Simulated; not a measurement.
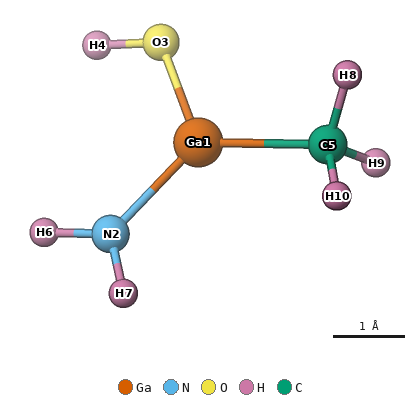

**Figure 1.** The input geometry (ball-and-stick view, seen at a tilt; atoms are numbered from 1 in the order of the input). Sticks mark near contacts.

**Single-point calculation, with input and output: CH₆GaNO**

- system: CH₆GaNO
- method: RKS PBE0-D4/def2-TZVPP

The geometry is the reactant side of a reaction. The reaction was set up to form N2–H4 and to break Ga1–N2 and O3–H4 (atoms counted from 1 in the order of the input); sticks are drawn by distance alone. The geometry comes from this level: PBE0-D4/def2-TZVP.

## Log
```
Functional definition: PBE0
  name "PBE0"
  cite "Adamo & Barone, J. Chem. Phys. 110, 6158 (1999) doi:10.1063/1.478522"
  cite "Perdew, Burke & Ernzerhof, Phys. Rev. Lett. 77, 3865 (1996) doi:10.1103/PhysRevLett.77.3865"
  parent pbe
  parameter a = 0.25
  parameter kappa = 0.804
  parameter beta = 0.06672455060314922
  exchange = (1 - a)*pbe_x(kappa = kappa, mu = beta*pi^2/3) + a*exact_x
  correlation = pbe_c(beta = beta)
1253 factors; their error is unknown
mean field evaluation 1: about -57024.9775 eV, gradient 9.5e1 eV
mean field evaluation 2: about -57003.6802 eV, gradient 1.4e2 eV
mean field evaluation 4: about -57041.1710 eV, gradient 7.5e0 eV
mean field evaluation 8: about -57041.2902 eV, gradient 1.5e-1 eV
mean field evaluation 16: about -57041.4819 eV, gradient 3.6e-5 eV
mean field -57041.48187558 eV, -2096.2357948224 hartree, gradient 3.6e-5 eV, S^2 0.000000; 0 other end points of the search recorded, 0 dependent functions left out
reference -57041.48190663 eV, -2096.2357959637 hartree; 29, 29 occupied and 196, 196 virtual orbitals, 1253 factors
Total energy: -57041.62391786 eV, -2096.2410147801 hartree
```

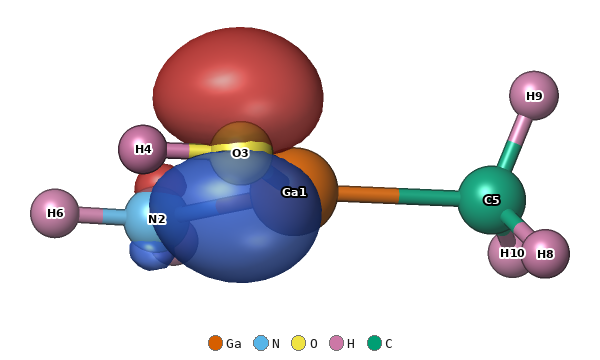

**Figure 2.** The HOMO−1 at ±0.2 Å⁻³ᐟ² (red and blue are the two phases), seen from the side. Its energy is −8.54 eV.

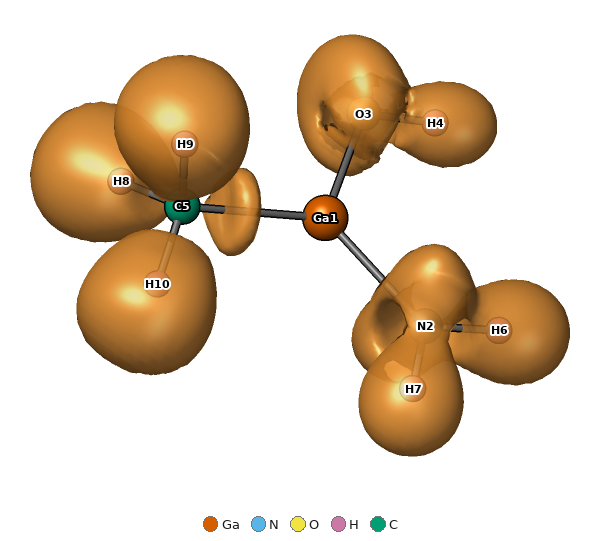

**Figure 3.** Isosurface of the electron localisation function at 0.8 (orange), seen at an oblique angle. Core shells and regions of very low density are left out. Profiles from the grid: Ga–O (1.79 Å): the ELF peaks at about 0.85 in the valence shell of O, 0.6 Å from its nucleus, and is about 0.25 at the midpoint. Ga–N (1.82 Å): the ELF peaks at about 0.90 in the valence shell of N, 0.6 Å from its nucleus, and is about 0.30 at the midpoint.

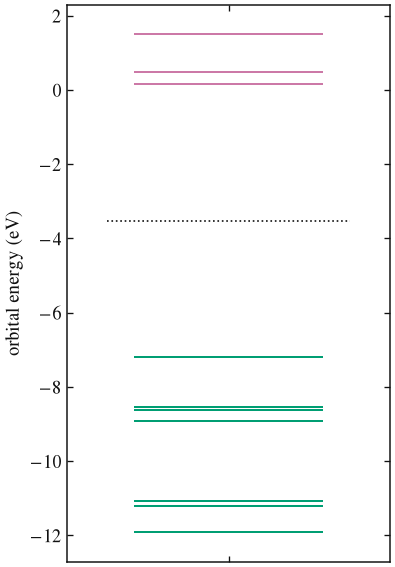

**Figure 4.** Orbital energies near the frontier; the dotted line parts filled from empty levels, and levels within 0.02 eV of each other stand side by side. Highest filled −7.19 eV, lowest empty 0.15 eV, 7.34 eV apart.

This output came from the following input.

## Input file
```yaml
crystal:
  periodic: [false, false, false]
  atoms:
    - {symbol: Ga, position_ang: [-0.227526, -0.038750, -0.239344]}
    - {symbol: N, position_ang: [0.129481, 1.710230, -0.584239]}
    - {symbol: O, position_ang: [-1.473944, -0.816769, -1.269792]}
    - {symbol: H, position_ang: [-1.866326, -0.238962, -1.926178]}
    - {symbol: C, position_ang: [0.623204, -1.117904, 1.141037]}
    - {symbol: H, position_ang: [-0.327586, 2.259403, -1.291279]}
    - {symbol: H, position_ang: [0.802191, 2.251410, -0.069423]}
    - {symbol: H, position_ang: [0.845610, -2.112573, 0.751889]}
    - {symbol: H, position_ang: [-0.052230, -1.235512, 1.991092]}
    - {symbol: H, position_ang: [1.547225, -0.660373, 1.496238]}
basis:
  gaussian: {orbitals: def2-TZVPP}
hamiltonian: {xc: pbe0, dispersion: d4}
output: {orbitals: {seedname: orbitals}}
```

Launch command:
```bash
dft run in.yaml --threads 4 --pin off --events-out ev --progress --plain --max-ram 9574MiB
```

## Summary

```tsv
quantity	value
outcome	converged
total energy	−57041.6239 eV
mean-field energy	−57041.4819 eV
dispersion energy	−0.1420 eV
SCF solution under orbital rotations	stable
HOMO	−7.19 eV
LUMO	0.15 eV
hardware	4 threads of Arm Neoverse V1, 23 GiB of memory available, shared host
wall time	2.6 s (CPU time 9.7 s)
peak memory	0.52 GiB
```
